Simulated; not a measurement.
## Single-point calculation, with input and output: InGaP2

System: InGaP2 (R3m, 12 atoms in the cell).
Method: DFT r2SCAN, scalar-relativistic, plane waves, PAW, no spin polarisation.

The structure derives from a Materials Project entry. It belongs to a series of runs on one base structure; here: the relaxed cell repeated 3 times.

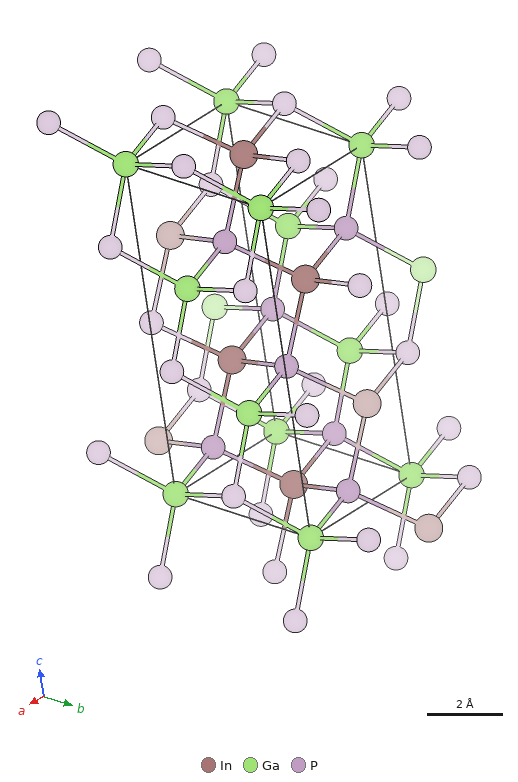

The structure as given in the input (ball-and-stick view of the cell of the calculation, seen slightly off an axis; neighbours outside the cell are drawn fainter). An atom can appear more than once, as a periodic image. Near neighbours in the periodic cell (some may lie outside the picture): In has 4 P at 2.50 to 2.55 Å; Ga has 4 P at 2.35 to 2.43 Å; P has 1 Ga at 2.35 Å and 3 In at 2.50 Å; P has 3 Ga at 2.43 Å and 1 In at 2.55 Å.

Summary

| quantity | value |
| --- | --- |
| outcome | converged |
| space group (tolerance 0.01 Å) | R3m (160) |
| electrons treated | 108 |
| free energy | −32766.1655 eV |
| Fermi energy | 7.366 eV |
| gap on the k-point mesh | 1.08 eV |
| pressure | −0.01 GPa |
| largest force (length of the vector) | 0.002 eV/Å |
| hardware | 2 threads of Arm Neoverse V2, 24 GiB of memory available, shared host |
| wall time | 98 s (CPU time 3.3 min) |
| peak memory | 1.4 GiB |

Remarks

The program warns: the k-point mesh lowers the symmetry that the run can use.

Input file
```yaml
crystal:
  lattice:
    - [0.0, 2.3173622981, -6.5882293299]
    - [-4.0137892399, 0.0, 0.0]
    - [2.00689462, 10.4281303416, 0.0]
  atoms:
    - { symbol: In, position: [0.4981814803, 0.1668687244, 0.3337374488] }
    - { symbol: In, position: [0.4981814803, 0.8335353911, 0.6670707822] }
    - { symbol: In, position: [0.4981814803, 0.5002020577, 0.0004041155] }
    - { symbol: Ga, position: [0.99928261, 7.971e-05, 0.00015942] }
    - { symbol: Ga, position: [0.99928261, 0.6667463767, 0.3334927533] }
    - { symbol: Ga, position: [0.99928261, 0.3334130433, 0.6668260867] }
    - { symbol: P, position: [0.6420942542, 0.0397673051, 0.0795346102] }
    - { symbol: P, position: [0.6420942542, 0.7064339718, 0.4128679435] }
    - { symbol: P, position: [0.6420942542, 0.3731006384, 0.7462012769] }
    - { symbol: P, position: [0.1104446556, 0.2099505938, 0.4199011876] }
    - { symbol: P, position: [0.1104446556, 0.8766172605, 0.753234521] }
    - { symbol: P, position: [0.1104446556, 0.5432839272, 0.0865678543] }
basis:
  ecutwfc: 500
kpoints:
  mp_grid: { grid: [4, 7, 3] }
hamiltonian:
  xc: r2scan
scf:
  occupations: { method: gaussian, width: 0.05 }
output:
  forces: true
  stress: true
  eigenvalues: true
  write_density: true
  write_potential: true
  elf: true
  volumetric_format: npy
```

Launched with:
```bash
dft run input.yaml --threads 2 --pin off --max-ram 5120MiB --backend cpu --events-out ev --progress --plain --runs-dir out
```

Output
```
Warning: crystal.symmetry: narrowed to the stabiliser of the k-point mesh — unitary ops 6 → 3; excluded 3 operations that carry a point of the 4×7×3 mesh (shift [0, 0, 0]) off the mesh (the run samples exactly the mesh kpoints.mp_grid names, as under crystal.symmetry.detect: false, and its converged state has the mesh's symmetry, not the crystal's; ε∞, the Born charges and the force constants of a linear response (`dielectric:` by the response, `phonons.method: dfpt`) are averaged over those of the crystal's operations that the state keeps within a tolerance, where `mesh_tensors`, `unaveraged_element` or `gamma_mean_max_change_ev_ang2` stands beside them; a row that `dielectric.field_direction` solves alone is averaged likewise, with nothing beside; a Γ-centred mesh of equal divisions is mapped onto itself by every operation and keeps the whole group, as does a half-shifted one under kpoints.further_shifts: images)
Engine: dft, aarch64-unknown-linux-gnu
Pseudopotentials: kind: paw
Pseudopotential: In, paw, valence charge 13, recommended cutoff 500 eV (meta_gga), In.paw
Pseudopotential: Ga, paw, valence charge 13, recommended cutoff 500 eV (meta_gga), Ga.paw
Pseudopotential: P, paw, valence charge 5, recommended cutoff 500 eV (meta_gga), P.paw
Functional definition: r2SCAN
  parameter k0 = 0.174
  parameter k1 = 0.065
  parameter a1 = 4.9479
  exchange = r2scan_x(k0 = k0, k1 = k1, a1 = a1)
  correlation = r2scan_c
Crystal: 12 atoms, lattice volume = 275.759 Å³
Basis set: ecut = 500 eV, 7045 PW (Γ), exchange–correlation on 216×120×320 points (64 copies of the dense FFT grid, shifted against one another)
Bands: 66, of which v1, the nominal top of the filled ones, is band 54 counted from 1 (53 counted from 0)
Symmetry: 3 space group operations
k-points: 43 of 84 (time reversal used)
Non-local potential: In, projectors of the file, l = 0: 2, l = 1: 2, l = 2: 2, l = 3: 2
Non-local potential: Ga, projectors of the file, l = 0: 2, l = 1: 2, l = 2: 3, l = 3: 1
Non-local potential: P, projectors of the file, l = 0: 2, l = 1: 2, l = 2: 2
PAW form: soft (Blöchl's): semilocal exchange-correlation on the pseudo side does not see the compensation charge
PAW frozen core: In, regenerated for the run's functional (the file was generated under x = pbe(κ = 0.804, μ = 0.2195149727645171), c = pbe(β = 0.06672455060314922))
PAW frozen core: Ga, regenerated for the run's functional (the file was generated under x = pbe(κ = 0.804, μ = 0.2195149727645171), c = pbe(β = 0.06672455060314922))
PAW frozen core: P, regenerated for the run's functional (the file was generated under x = pbe(κ = 0.804, μ = 0.2195149727645171), c = pbe(β = 0.06672455060314922))
PAW one-centre angular grid: In, 590 points (default); XC on 289 of its mesh's 2783 points in the sphere
PAW one-centre angular grid: Ga, 590 points (default); XC on 160 Gauss nodes
PAW one-centre angular grid: P, 302 points (default); XC on 160 Gauss nodes
Initial density: superposition of atomic densities (neutral atoms: chi_scale 0, normalization atom), corrected by the library's trained network
Initial wavefunctions: pseudopotential atomic-orbital guess
Functional: x = r2scan, c = r2scan; τ floored in thin density (d = 2e-4 eV/Å³)
SCF iter   1: F=—  HF=-32766.122521 eV  |F-HF|=—  |Δ(HF+E_count)|=         —  Δρ=7.72e-3  dr2=1.15e-1  dr2_τ=5.60e-2  ethr=1.77e-3  ⟨swp⟩=8.5  Hψ=12927  notcnv=0  defer=7
preconditioner: auto → Resta (q_TF=auto, 2.334 Å⁻¹)  ε∞=3.6  [insulator: Δε(μ)=1.056 eV  Ē_g=14.313 eV  σ=0.050 eV  W_gap=1.00  n_scr=60 (ndim 8)  ℏωp=23.2 eV  f_vac=0.017  D(μ)=0.00/eV (n_scr^D=0)  ε∞_Penn≈3.6]
SCF iter   2: F=—  HF=-32766.166833 eV  |F-HF|=—  |Δ(HF+E_count)|=   4.43e-2  Δρ=2.39e-3  dr2=1.11e-2  dr2_τ=5.38e-4  ethr=1.07e-4  ⟨swp⟩=3.0  Hψ=6159  notcnv=0  defer=186
SCF iter   3: F=—  HF=-32766.165173 eV  |F-HF|=—  |Δ(HF+E_count)|=   1.66e-3  Δρ=1.66e-3  dr2=4.13e-3  dr2_τ=8.56e-5  ethr=1.03e-5  ⟨swp⟩=2.0  Hψ=4956  notcnv=0  defer=186
SCF iter   4: F=—  HF=-32766.165513 eV  |F-HF|=—  |Δ(HF+E_count)|=   3.40e-4  Δρ=3.64e-4  dr2=3.36e-4  dr2_τ=1.11e-5  ethr=3.83e-6  ⟨swp⟩=2.8  Hψ=4973  notcnv=0  defer=186
SCF iter   5: F=—  HF=-32766.165593 eV  |F-HF|=—  |Δ(HF+E_count)|=   7.99e-5  Δρ=7.17e-5  dr2=1.90e-5  dr2_τ=8.80e-7  ethr=3.11e-7  ⟨swp⟩=2.0  Hψ=3410  notcnv=0  defer=186
SCF iter   6: F=—  HF=-32766.165549 eV  |F-HF|=—  |Δ(HF+E_count)|=   4.41e-5  Δρ=1.67e-5  dr2=1.59e-6  dr2_τ=5.00e-8  ethr=1.76e-8  ⟨swp⟩=3.0  Hψ=6140  notcnv=0  defer=186
SCF iter   7: F=-32766.165549 eV  HF=-32766.165549 eV  |F-HF|=1.58e-8  |Δ(HF+E_count)|=   3.49e-7  Δρ=4.88e-6  dr2=7.95e-8  dr2_τ=6.97e-9  ethr=9.26e-11  ⟨swp⟩=17.1  Hψ=23983  notcnv=0
SCF 1 converged in 7 iterations: F = -32766.165549 eV  dr2 = 7.95e-8
  greatest PAW one-centre occupation: 0.994 electrons in one spin orbital (limit 2), on the Ga atom at site 5 (counted from 0), in its partial waves of l = 2
SCF converged after 7 iterations
Free energy (F): -32766.165549 eV
Harris-Foulkes:  -32766.165549 eV  (|F-HF|=1.58e-8)
Internal energy: -32766.165549 eV  (E = F + TS)
E sigma→0 (E₀):  -32766.165549 eV
Fermi energy:    7.366448 eV
--- Per-component energies (eV) ---
  E_band       = -401.773632
  E_kinetic    = 1493.836658
  E_local      = -10902.695254  (includes V_loc(G=0)·N_el)
  E_nonlocal   = 2586.831208
  E_hartree    = 4763.615268
  E_xc         = -1138.476120
  E_vxc        = -886.136039  (∫ρ·V_xc dr)
  E_paw        = -22025.267726  (= ΣΔE_a)
  E_vpaw       = -2269.471136  (= ΣTr[D̂ρ^β])
  E_aug_tail   = -0.000084  (compensation charges beyond the density's cutoff)
  E_vtau       = 48.640925  (kinetic-family band-sum trace: ∫τ·v_τ [+ j·A + Jᵃ·Aᵃ] dr)
  E_ewald      = -7544.401876
  E_core_change = 0.392375  (= ΣΔE_core)
  E_smearing   = -0.000000  (= −TS)
  E_closure    = 0.000000  (closes the sum)
  Σ components = -32766.165549   (vs F -32766.165549, Δ=0.00e0)
--- Forces (eV/Å), atoms counted from 1 ---
  atom   1  In     0.00002089    -0.00077057     0.00153200
  atom   2  In     0.00002089    -0.00077057     0.00153200
  atom   3  In     0.00002089    -0.00077057     0.00153200
  atom   4  Ga    -0.00000815    -0.00061696     0.00134657
  atom   5  Ga    -0.00000815    -0.00061696     0.00134657
  atom   6  Ga    -0.00000815    -0.00061696     0.00134657
  atom   7  P      0.00003455     0.00069867    -0.00206669
  atom   8  P      0.00003455     0.00069867    -0.00206669
  atom   9  P      0.00003455     0.00069867    -0.00206669
  atom  10  P     -0.00004749     0.00068907    -0.00083304
  atom  11  P     -0.00004749     0.00068907    -0.00083304
  atom  12  P     -0.00004749     0.00068907    -0.00083304
  max |Σ_I F_I| component: 6.35e-5 eV/Å
--- Stress (GPa, compression-positive) ---
        0.006148       0.000846       0.000246
        0.000846      -0.017643       0.002666
        0.000246       0.002666      -0.030857
  P = ⅓ Tr σ = -0.0141 GPa (-0.141 kbar)
--- Band table (eV; the first three rows and the last of 43) ---
  k-point 0: bands = ["-8.4140", "-8.4140", "-8.4110", "-8.3668", "-8.3668", "-8.3389", "-8.3388", "-8.3189", "-8.3189", "-8.2753", "-8.2753", "-8.2654", "-8.2652", "-8.2603", "-8.2603", "-8.0471", "-8.0471", "-7.9801", "-7.9126", "-7.9125", "-7.8817", "-7.8817", "-7.8599", "-7.8599", "-7.7730", "-7.7730", "-7.7458", "-7.7457", "-7.7290", "-7.7290", "-5.6945", "-4.4581", "-4.4581", "-3.7371", "-3.2209", "-3.2209", "0.3821", "0.6784", "0.6784", "1.8553", "1.8553", "3.6346", "3.6346", "4.4066", "4.4066", "5.5510", "5.5511", "5.8167", "5.8167", "5.9589", "5.9589", "6.6103", "6.8233", "6.8233", "7.9080", "8.6010", "8.6010", "8.9246", "9.3137", "9.3137", "10.4296", "10.4296", "10.9122", "10.9123", "10.9869", "11.8442"]
  k-point 1: bands = ["-8.4195", "-8.4099", "-8.4096", "-8.3737", "-8.3553", "-8.3438", "-8.3354", "-8.3272", "-8.3143", "-8.2788", "-8.2706", "-8.2668", "-8.2648", "-8.2632", "-8.2577", "-8.0672", "-8.0127", "-7.9856", "-7.9146", "-7.9033", "-7.9031", "-7.8810", "-7.8680", "-7.8491", "-7.7770", "-7.7630", "-7.7512", "-7.7444", "-7.7394", "-7.7189", "-5.5388", "-5.0968", "-3.8765", "-3.6755", "-3.4926", "-2.9899", "0.2021", "0.5245", "0.7944", "0.8710", "3.3286", "4.0323", "4.0553", "4.1522", "4.7009", "4.8516", "5.3278", "5.5810", "5.6351", "5.7686", "6.1494", "6.2948", "6.5040", "6.6557", "8.4107", "8.7115", "8.8882", "8.9003", "9.2123", "9.5390", "9.7409", "11.0596", "11.1911", "11.2826", "11.5556", "11.6850"]
  k-point 2: bands = ["-8.4121", "-8.4104", "-8.4098", "-8.3718", "-8.3678", "-8.3451", "-8.3345", "-8.3195", "-8.3174", "-8.2748", "-8.2735", "-8.2671", "-8.2648", "-8.2620", "-8.2613", "-8.0504", "-8.0411", "-7.9872", "-7.9145", "-7.9005", "-7.8879", "-7.8795", "-7.8602", "-7.8561", "-7.7720", "-7.7704", "-7.7523", "-7.7443", "-7.7340", "-7.7309", "-5.5153", "-4.4562", "-4.1742", "-3.6048", "-3.2089", "-3.1056", "0.4733", "0.5782", "0.7367", "1.6225", "2.1646", "3.5015", "3.6106", "3.9810", "4.1550", "4.4995", "4.9224", "5.0375", "5.2966", "5.5461", "5.6087", "5.7637", "6.3366", "6.6088", "8.8907", "9.4798", "9.5816", "9.6746", "10.0941", "10.3455", "10.3541", "10.8346", "10.9190", "11.2054", "11.4305", "11.4705"]
  k-point 42: bands = ["-8.4186", "-8.4143", "-8.4108", "-8.3779", "-8.3751", "-8.3733", "-8.3172", "-8.3147", "-8.3142", "-8.2782", "-8.2761", "-8.2742", "-8.2623", "-8.2605", "-8.2584", "-8.0665", "-8.0621", "-8.0485", "-7.8780", "-7.8664", "-7.8642", "-7.8583", "-7.8553", "-7.8504", "-7.7758", "-7.7719", "-7.7711", "-7.7326", "-7.7279", "-7.7206", "-3.9175", "-3.7724", "-3.6103", "-3.5306", "-2.9623", "-2.9537", "0.1570", "0.2074", "0.8109", "0.8708", "0.8755", "1.6116", "3.4570", "3.8626", "3.9058", "4.1285", "4.2527", "4.2584", "4.5384", "4.7052", "5.0928", "5.3434", "5.3703", "5.5657", "8.7549", "8.9376", "9.0537", "9.2842", "9.4447", "9.5707", "9.8309", "10.2557", "10.6583", "11.4608", "11.6171", "11.6973"]
```

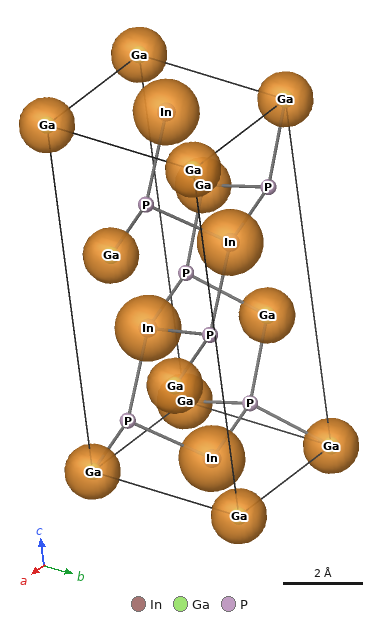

Isosurface of the valence electron density at 1 e/Å³ (orange), seen slightly off an axis. Sticks mark near contacts. The outline is the calculation cell. At this value the density breaks into separate islands; it holds about 50 % of the electrons treated as valence (semicore included). It is pinched off along the Ga–P (2.35 Å), In–P (2.50 Å), Ga–P (2.43 Å) and In–P (2.55 Å) contacts. On the grid the lowest density along these lines, outside the cores, is 0.53 e/Å³ (Ga–P, 2.35 Å), 0.48 e/Å³ (In–P, 2.50 Å), 0.48 e/Å³ (Ga–P, 2.43 Å) and 0.45 e/Å³ (In–P, 2.55 Å). In a PAW calculation such maps are meaningful between the atoms, not at the nuclei.

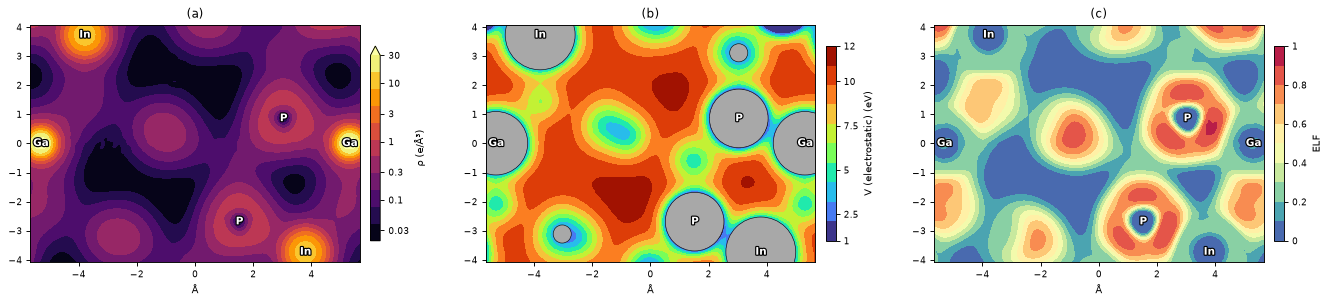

(a) valence charge density (pseudo); (b) electrostatic potential energy of an electron; (c) electron localisation function on the (110) plane of the calculation cell. Grey discs, where drawn, cover atomic cores. The section cuts through In, Ga and P sites. In–P (2.50 Å): the density is about 0.49 e/Å³ at the midpoint; the ELF is about 0.55 at the midpoint. Away from the nuclei the density in this plane falls to 0.008 e/Å³ at its lowest. Outside the cores the potential energy rises away from the atoms and is highest about 2.4 Å from the nearest atoms; outside the discs it spans about 10 eV, and its zero is arbitrary.

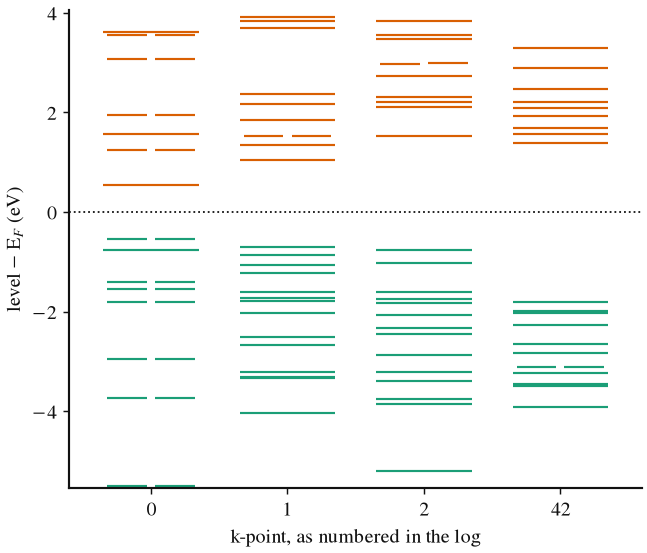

Kohn–Sham levels near the Fermi level (dotted) at the few k-points that the log prints; levels within 0.02 eV of each other stand side by side. Among these points the highest filled and lowest empty levels are 1.08 eV apart, which is the gap on the mesh.
